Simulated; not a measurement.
MgS: geometry relaxation

System: MgS (Fm-3m, 2 atoms in the cell).
Method: DFT PBE, scalar-relativistic, plane waves, PAW, no spin polarisation.

The structure derives from a Materials Project entry.

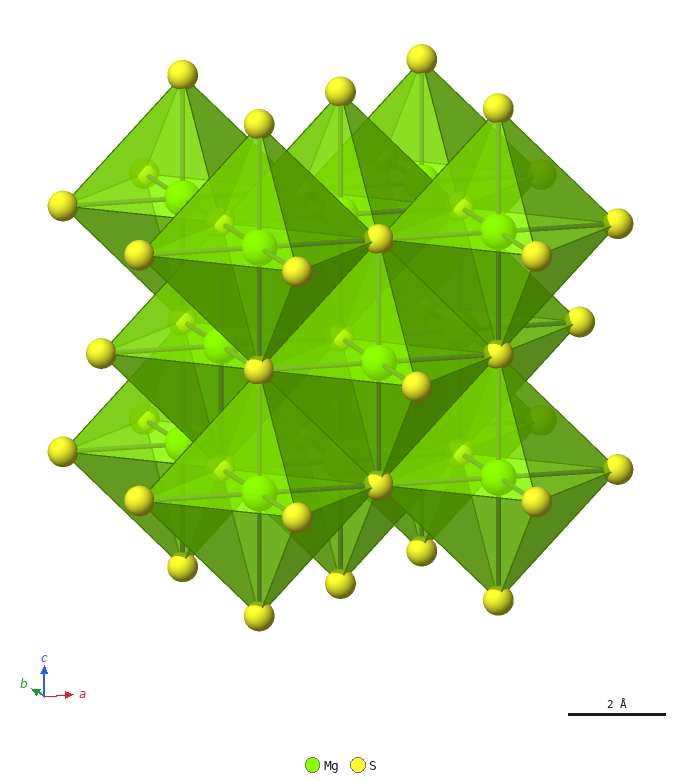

*The structure as given in the input (polyhedral view of the cell 4 times as large as that of the calculation, set on its symmetry axes, seen slightly off an axis; polyhedra are completed across the faces of the cell). An atom can appear more than once, as a periodic image.*

Summary:

| quantity | value |
| --- | --- |
| outcome | converged |
| space group (tolerance 0.01 Å) | Fm-3m (225) |
| electrons treated | 16 |
| free energy | −2828.7488 eV |
| Fermi energy | 7.593 eV |
| gap on the k-point mesh | 2.76 eV |
| pressure | 0.00 GPa |
| final volume | 35.76 Å³ |
| largest force (length of the vector) at the end | under 0.001 eV/Å |
| final cell | a = 3.698 Å, b = 3.698 Å, c = 3.698 Å, α = 60.00°, β = 60.00°, γ = 60.00° |
| hardware | 8 threads of Arm Neoverse V2, 112 GiB of memory available, shared host |
| wall time | 0.97 s (CPU time 4.3 s) |
| peak memory | 0.29 GiB |

The input:
```yaml
crystal:
  lattice:
    - [0.0, 2.6043975556, 2.6043975556]
    - [2.6043975556, 0.0, 2.6043975556]
    - [2.6043975556, 2.6043975556, 0.0]
  atoms:
    - { symbol: Mg, position: [0.0, 0.0, 0.0] }
    - { symbol: S, position: [0.5, 0.5, 0.5] }
basis:
  ecutwfc: 420
kpoints:
  mp_grid: { grid: [8, 8, 8] }
hamiltonian:
  xc: pbe
scf:
  occupations: { method: gaussian, width: 0.02 }
output:
  forces: true
  stress: true
  eigenvalues: true
relax:
  adjacent_minimum: "off"
  f_tol: 0.005
  max_steps: 80
  cell: { stress_tol: 0.05 }
```

Run as:
```bash
dft run input.yaml --threads 8 --pin off --max-ram 16384MiB --backend cpu --events-out ev --progress --plain --runs-dir out
```

Output:
```
Engine: dft, aarch64-unknown-linux-gnu
Pseudopotentials: kind: paw
Pseudopotential: Mg, paw, valence charge 10, recommended cutoff 420 eV (normal), Mg.paw
Pseudopotential: S, paw, valence charge 6, recommended cutoff 420 eV (normal), S.paw
Functional definition: PBE
  parameter kappa = 0.804
  parameter beta = 0.06672455060314922
  exchange = pbe_x(kappa = kappa, mu = beta*pi^2/3)
  correlation = pbe_c(beta = beta)
Crystal: 2 atoms, lattice volume = 35.331 Å³
Basis set: ecut = 420 eV, 701 PW (Γ), exchange–correlation on 50×50×50 points (8 copies of the dense FFT grid, shifted against one another)
Bands: 12, of which v1, the nominal top of the filled ones, is band 8 counted from 1 (7 counted from 0)
Symmetry: 48 space group operations
Space group: Fm-3m (ITA 225), of the structure as read, at distance tolerance 3.3e-5 Å
k-points: 29 of 512
Non-local potential: Mg, projectors of the file, l = 0: 3, l = 1: 2, l = 2: 1
Non-local potential: S, projectors of the file, l = 0: 2, l = 1: 2, l = 2: 2
PAW form: soft (Blöchl's): semilocal exchange-correlation on the pseudo side does not see the compensation charge
PAW one-centre angular grid: Mg, 110 points (default); XC on 64 Gauss nodes
PAW one-centre angular grid: S, 110 points (default); XC on 64 Gauss nodes
Initial density: superposition of atomic densities (neutral atoms: chi_scale 0, normalization atom), corrected by the library's trained network
Initial wavefunctions: pseudopotential atomic-orbital guess
Functional: x = pbe(κ = 0.804, μ = 0.2195149727645171), c = pbe(β = 0.06672455060314922)
SCF iter   1: F=—  HF=-2828.747573 eV  |F-HF|=—  |Δ(HF+E_count)|=         —  Δρ=4.24e-4  dr2=4.94e-5  ethr=1.77e-3  ⟨swp⟩=7.4  Hψ=2183  notcnv=0
preconditioner: auto → none  [insulator: Δε(μ)=2.775 eV  Ē_g=11.732 eV  σ=0.020 eV  W_gap=1.00  n_scr=8 (ndim 8)  ℏωp=17.7 eV  f_vac=0.000  D(μ)=0.00/eV (n_scr^D=0)  ε∞_Penn≈3.3]
SCF iter   2: F=—  HF=-2828.747527 eV  |F-HF|=—  |Δ(HF+E_count)|=   4.55e-5  Δρ=2.92e-4  dr2=3.78e-5  ethr=3.09e-7  ⟨swp⟩=3.0  Hψ=920  notcnv=0
SCF iter   3: F=—  HF=-2828.747561 eV  |F-HF|=—  |Δ(HF+E_count)|=   3.37e-5  Δρ=2.55e-4  dr2=3.48e-5  ethr=2.36e-7  ⟨swp⟩=2.0  Hψ=464  notcnv=0
SCF iter   4: F=—  HF=-2828.747551 eV  |F-HF|=—  |Δ(HF+E_count)|=   1.05e-5  Δρ=9.47e-5  dr2=4.80e-6  ethr=2.18e-7  ⟨swp⟩=2.1  Hψ=415  notcnv=0
iter 5 did not close the SCF: its close was put off for the readings that it lacked (scf_convergence_deferred on its scf_iter line)
SCF iter   5: F=-2828.747549 eV  HF=-2828.747549 eV  |F-HF|=4.18e-8  |Δ(HF+E_count)|=   1.66e-6  Δρ=1.06e-5  dr2=5.80e-8  ethr=3.00e-8  ⟨swp⟩=2.0  Hψ=448  notcnv=0
SCF iter   6: F=-2828.747549 eV  HF=-2828.747549 eV  |F-HF|=1.25e-9  |Δ(HF+E_count)|=   1.76e-8  Δρ=1.68e-6  dr2=1.67e-9  ethr=3.63e-10  ⟨swp⟩=2.7  Hψ=1159  notcnv=0
SCF 1 converged in 6 iterations: F = -2828.747549 eV  dr2 = 1.67e-9
  greatest PAW one-centre occupation: 1.000 electrons in one spin orbital (limit 2), on the Mg atom at site 0 (counted from 0), in its partial waves of l = 0
relax step   1: F+E_penalty+E_count = -2828.74754887 eV  Δ(F+E_penalty+E_count) = +0.000e0 eV  max|allowed force component| = 2.317e-30 eV/Å  Δτ_max = 0.0000 Å  P = +0.916 GPa  Ω = 35.331 Å³  (6 SCF iters, dr2 threshold 1.00e-7 eV, accepted)
Crystal: 2 atoms, lattice volume = 35.693 Å³
Basis set: ecut = 420 eV, 725 PW (Γ), exchange–correlation on 50×50×50 points (8 copies of the dense FFT grid, shifted against one another)
Initial density: handed on by an earlier stage of this run
Initial wavefunctions: those handed on with the density
iter 1 solved again at ethr=2.38e-7 eV; its pass at ethr=3.10e-3 eV (dr2=3.81e-5 eV) is discarded
SCF iter   1: F=—  HF=-2828.748726 eV  |F-HF|=—  |Δ(HF+E_count)|=         —  Δρ=2.79e-4  dr2=3.53e-5  ethr=2.38e-7  ⟨swp⟩=2.0  Hψ=2455  notcnv=0
preconditioner: auto → none  [insulator: Δε(μ)=2.763 eV  Ē_g=11.678 eV  σ=0.020 eV  W_gap=1.00  n_scr=8 (ndim 8)  ℏωp=17.6 eV  f_vac=0.000  D(μ)=0.00/eV (n_scr^D=0)  ε∞_Penn≈3.3]
SCF iter   2: F=—  HF=-2828.748726 eV  |F-HF|=—  |Δ(HF+E_count)|=   1.91e-7  Δρ=1.31e-4  dr2=6.09e-6  ethr=2.21e-7  ⟨swp⟩=2.0  Hψ=580  notcnv=0
SCF iter   3: F=—  HF=-2828.748725 eV  |F-HF|=—  |Δ(HF+E_count)|=   1.25e-6  Δρ=2.52e-5  dr2=2.16e-7  ethr=3.80e-8  ⟨swp⟩=2.1  Hψ=445  notcnv=0
SCF iter   4: F=-2828.748725 eV  HF=-2828.748725 eV  |F-HF|=6.59e-9  |Δ(HF+E_count)|=   8.08e-8  Δρ=6.97e-6  dr2=1.50e-8  ethr=1.25e-9  ⟨swp⟩=5.0  Hψ=1504  notcnv=0
SCF 2 converged in 4 iterations: F = -2828.748725 eV  dr2 = 1.50e-8
relax step   2: F+E_penalty+E_count = -2828.74872478 eV  Δ(F+E_penalty+E_count) = -1.176e-3 eV  max|allowed force component| = 2.383e-30 eV/Å  Δτ_max = 0.0000 Å  P = +0.140 GPa  Ω = 35.693 Å³  energy of the carried Pulay correction = -9.650e-6 eV  (4 SCF iters, dr2 threshold 2.00e-7 eV, accepted)
Crystal: 2 atoms, lattice volume = 35.759 Å³
iter 1 solved again at ethr=7.45e-9 eV; its pass at ethr=3.10e-3 eV (dr2=1.19e-6 eV) is discarded
SCF iter   1: F=—  HF=-2828.748738 eV  |F-HF|=—  |Δ(HF+E_count)|=         —  Δρ=4.97e-5  dr2=1.10e-6  ethr=7.45e-9  ⟨swp⟩=2.0  Hψ=2450  notcnv=0
preconditioner: auto → none  [insulator: Δε(μ)=2.758 eV  Ē_g=11.666 eV  σ=0.020 eV  W_gap=1.00  n_scr=8 (ndim 8)  ℏωp=17.6 eV  f_vac=0.000  D(μ)=0.00/eV (n_scr^D=0)  ε∞_Penn≈3.3]
SCF iter   2: F=—  HF=-2828.748753 eV  |F-HF|=—  |Δ(HF+E_count)|=   1.42e-5  Δρ=2.46e-5  dr2=2.13e-7  ethr=6.86e-9  ⟨swp⟩=2.1  Hψ=583  notcnv=0
SCF iter   3: F=-2828.748753 eV  HF=-2828.748752 eV  |F-HF|=2.92e-9  |Δ(HF+E_count)|=   1.34e-8  Δρ=4.06e-6  dr2=3.97e-9  ethr=3.07e-10  ⟨swp⟩=5.2  Hψ=1561  notcnv=0
SCF 3 converged in 3 iterations: F = -2828.748753 eV  dr2 = 3.97e-9
relax step   3: F+E_penalty+E_count = -2828.74875250 eV  Δ(F+E_penalty+E_count) = -2.772e-5 eV  max|allowed force component| = 1.791e-30 eV/Å  Δτ_max = 0.0000 Å  P = +0.003 GPa  Ω = 35.759 Å³  energy of the carried Pulay correction = -1.140e-5 eV  (3 SCF iters, dr2 threshold 4.91e-8 eV, accepted)
Initial wavefunctions: pseudopotential atomic-orbital guess (no wavefunctions were taken with the density)
iter 1 solved again at ethr=5.72e-6 eV; its pass at ethr=3.10e-3 eV (dr2=9.15e-4 eV) is discarded
SCF iter   1: F=—  HF=-2828.748747 eV  |F-HF|=—  |Δ(HF+E_count)|=         —  Δρ=2.03e-5  dr2=1.08e-8  ethr=5.72e-6  ⟨swp⟩=2.1  Hψ=2791  notcnv=0
eigensolver tolerance schedule: the retry pair's looser diagonalisation over-reported the residual by 85067.05 of it (diagonalisation noise at an unbounded share of the residual, at the tolerance the schedule requests for it); recorded, not acted on — ethr = c·dr2/N_el stays at c = 1.0e-1
SCF iter   2: F=—  HF=-2828.748762 eV  |F-HF|=—  |Δ(HF+E_count)|=   1.49e-5  Δρ=1.04e-5  dr2=2.67e-9  ethr=6.72e-11  ⟨swp⟩=3.7  Hψ=807  notcnv=0
SCF iter   3: F=—  HF=-2828.748762 eV  |F-HF|=—  |Δ(HF+E_count)|=   2.33e-7  Δρ=6.22e-6  dr2=8.15e-10  ethr=1.67e-11  ⟨swp⟩=2.0  Hψ=437  notcnv=0
SCF iter   4: F=—  HF=-2828.748763 eV  |F-HF|=—  |Δ(HF+E_count)|=   1.41e-7  Δρ=5.09e-7  dr2=3.07e-11  ethr=5.09e-12  ⟨swp⟩=2.0  Hψ=580  notcnv=0
SCF iter   5: F=-2828.748763 eV  HF=-2828.748763 eV  |F-HF|=3.18e-12  |Δ(HF+E_count)|=  3.18e-11  Δρ=1.44e-7  dr2=2.48e-12  ethr=1.00e-12  ⟨swp⟩=5.0  Hψ=1265  notcnv=0
SCF 4 converged in 5 iterations: F = -2828.748763 eV  dr2 = 2.48e-12
relax step   4: F+E_penalty+E_count = -2828.74876254 eV  Δ(F+E_penalty+E_count) = -1.003e-5 eV  max|allowed force component| = 1.923e-30 eV/Å  Δτ_max = 0.0000 Å  P = +0.002 GPa  Ω = 35.759 Å³  stress off target by 2.26e-3 GPa  SCF on the basis re-selected at this cell (its energy is not comparable with the rows above)  (5 SCF iters)
```

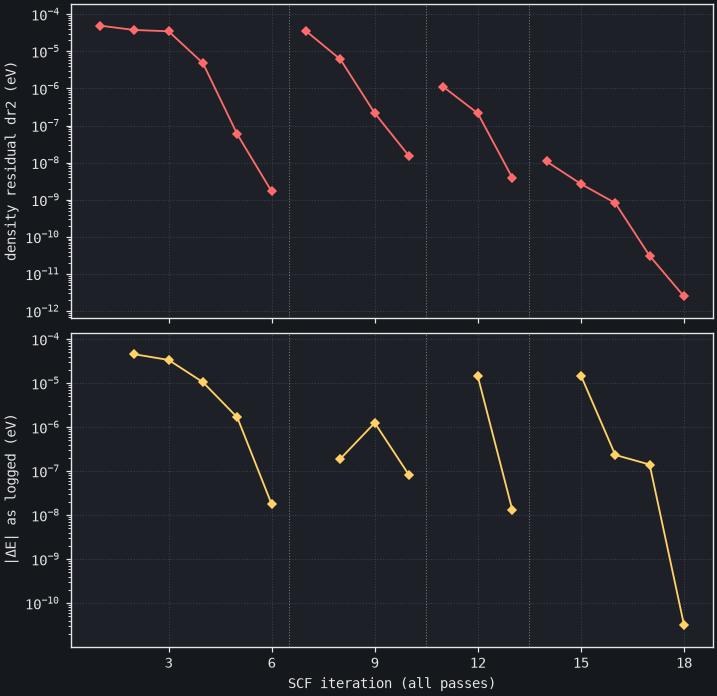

*Convergence of the self-consistent field: density residual dr2 and size of the energy change against the SCF iteration. The dotted lines part the SCF passes of the relaxation: geometry steps, rejected trials and re-solves on a re-selected basis.*

The passes take 6, 4, 3 and 5 iterations.

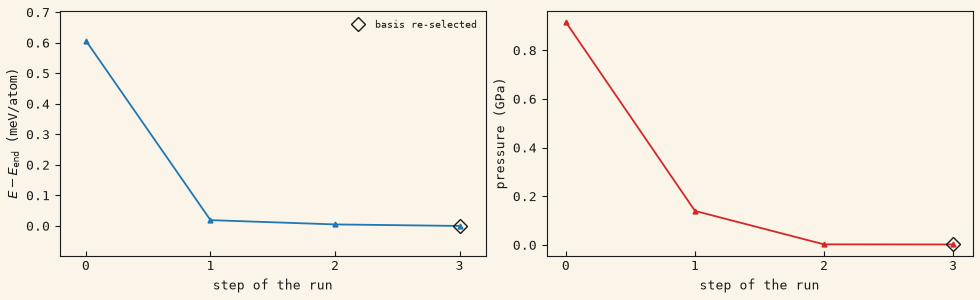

*Progress of the relaxation, step by step (the first geometry is step 0 here and step 1 in the log).*

After 2 geometry steps the energy has fallen by 0.6 meV per atom. All forces vanish by symmetry, so only the cell relaxes. Pressure: 0.92 GPa at the start and 0.00 GPa at the end. No atom moves by more than 0.005 Å relative to the cell. A last SCF at the same geometry on a re-selected plane-wave basis shifts the energy by next to nothing (0.0 meV per atom).

```
basis re-selected at this cell: Δ(F+E_penalty+E_count) = -1.003e-5 eV, ΔP = -0.000 GPa vs the last step (what re-selecting the basis moved, of the pressure what is left beyond the Pulay correction that the steps carried, after the strain that the cell walked since its last selection, with what the two solves' SCF thresholds leave and, on support functions, any second-order correction that the steps lacked; it is no measure of the basis error at this ecutwfc). This SCF's stress stands 2.26e-3 GPa from its target on what of the cell is left free (relax.cell.stress_tol is 5.00e-2 GPa) and its largest allowed force component is 1.92e-30 eV/Å (relax.f_tol is 5.00e-3 eV/Å): within both
SCF converged after 5 iterations
Free energy (F): -2828.748763 eV
Harris-Foulkes:  -2828.748763 eV  (|F-HF|=3.18e-12)
Internal energy: -2828.748763 eV  (E = F + TS)
E sigma→0 (E₀):  -2828.748763 eV
Fermi energy:    7.593206 eV
--- Per-component energies (eV) ---
  E_band       = -334.532359
  E_kinetic    = 184.898996
  E_local      = -1673.502166  (includes V_loc(G=0)·N_el)
  E_nonlocal   = 123.390044
  E_hartree    = 595.616992
  E_xc         = -127.571350
  E_vxc        = -126.804059  (∫ρ·V_xc dr)
  E_paw        = -893.121059  (= ΣΔE_a)
  E_vpaw       = -33.749228  (= ΣTr[D̂ρ^β])
  E_aug_tail   = -0.000001  (compensation charges beyond the density's cutoff)
  E_ewald      = -1038.460218
  E_smearing   = -0.000000  (= −TS)
  E_closure    = -0.000000  (closes the sum)
  Σ components = -2828.748763   (vs F -2828.748763, Δ=0.00e0)
--- Forces (eV/Å), atoms counted from 1 ---
  atom   1  Mg    -0.00000000     0.00000000     0.00000000
  atom   2  S      0.00000000    -0.00000000     0.00000000
  max |Σ_I F_I| component: 3.52e-30 eV/Å
--- Stress (GPa, compression-positive) ---
        0.002257       0.000000       0.000000
       -0.000000       0.002257      -0.000000
        0.000000      -0.000000       0.002257
  P = ⅓ Tr σ = 0.0023 GPa (0.023 kbar)
--- Band table (eV; the first three rows and the last of 29) ---
  k-point 0: bands = ["-68.5379", "-35.2895", "-35.2895", "-35.2895", "-6.3658", "6.2145", "6.2145", "6.2145", "9.8180", "14.1401", "14.1401", "14.1401"]
  k-point 1: bands = ["-68.5378", "-35.2904", "-35.2896", "-35.2896", "-6.2176", "5.1787", "6.1167", "6.1167", "10.6242", "13.8202", "14.3793", "14.3793"]
  k-point 2: bands = ["-68.5377", "-35.2925", "-35.2899", "-35.2899", "-5.8176", "3.4491", "5.9028", "5.9028", "11.1191", "13.9915", "13.9915", "14.4221"]
  k-point 28: bands = ["-68.5375", "-35.2933", "-35.2933", "-35.2918", "-4.6956", "3.0595", "3.0595", "3.9033", "11.4071", "14.1238", "14.1238", "14.2158"]
--- Relaxed structure (3 steps of the walk, 3 accepted, 1 SCFs on fresh bases) ---
  F+E_penalty+E_count = -2828.74876254 eV   max|allowed force component| = 1.923e-30 eV/Å   (the final SCF, on the basis selected at the relaxed cell)
  cell:  # Å, volume = 35.7589 Å³
    - [1.2228892878949416e-33, 2.6148774651880515, 2.6148774651880515]
    - [2.6148774651880515, 9.17166965921206e-34, 2.6148774651880515]
    - [2.6148774651880515, 2.6148774651880515, 9.171669659212062e-34]
  atoms:
    - { symbol: Mg, position: [3.3700786070063743e-37, -7.703036815951787e-37, -8.665916417946461e-37] }
    - { symbol: S, position: [0.5, 0.5, 0.5] }
```

Trajectory as extended XYZ (Å, eV, eV/Å), 4 frames, from step=1 to step=4:
```
2
Lattice="0.0000 2.6044 2.6044 2.6044 0.0000 2.6044 2.6044 2.6044 0.0000" Properties=species:S:1:pos:R:3:forces:R:3 step=1 energy=-2828.74755 pressure_GPa=0.92
Mg    0.0000    0.0000    0.0000    0.0000   0.0000   0.0000
S     2.6044    2.6044    2.6044    0.0000   0.0000   0.0000
2
Lattice="0.0000 2.6133 2.6133 2.6133 0.0000 2.6133 2.6133 2.6133 0.0000" Properties=species:S:1:pos:R:3:forces:R:3 step=2 energy=-2828.74872 pressure_GPa=0.14
Mg    0.0000    0.0000    0.0000    0.0000   0.0000   0.0000
S     2.6133    2.6133    2.6133    0.0000   0.0000   0.0000
2
Lattice="0.0000 2.6149 2.6149 2.6149 0.0000 2.6149 2.6149 2.6149 0.0000" Properties=species:S:1:pos:R:3:forces:R:3 step=3 energy=-2828.74875 pressure_GPa=0.00
Mg    0.0000    0.0000    0.0000    0.0000   0.0000   0.0000
S     2.6149    2.6149    2.6149    0.0000   0.0000   0.0000
2
Lattice="0.0000 2.6149 2.6149 2.6149 0.0000 2.6149 2.6149 2.6149 0.0000" Properties=species:S:1:pos:R:3:forces:R:3 step=4 energy=-2828.74876 pressure_GPa=0.00
Mg    0.0000    0.0000    0.0000    0.0000   0.0000   0.0000
S     2.6149    2.6149    2.6149    0.0000   0.0000   0.0000
```

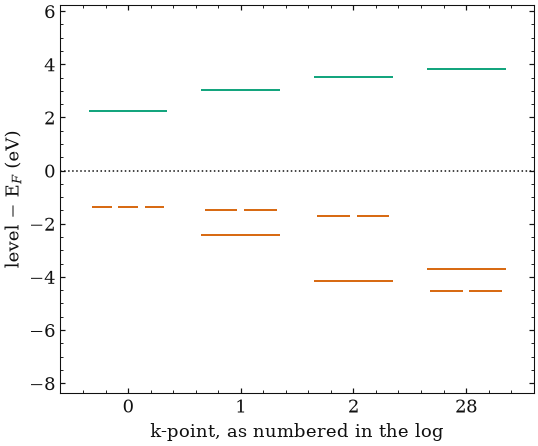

*Kohn–Sham levels near the Fermi level (dotted) at the few k-points that the log prints; levels within 0.02 eV of each other stand side by side.*

Among these points the highest filled and lowest empty levels are 3.60 eV apart; the gap on the full mesh, 2.76 eV, has an edge at a point that isn't printed.
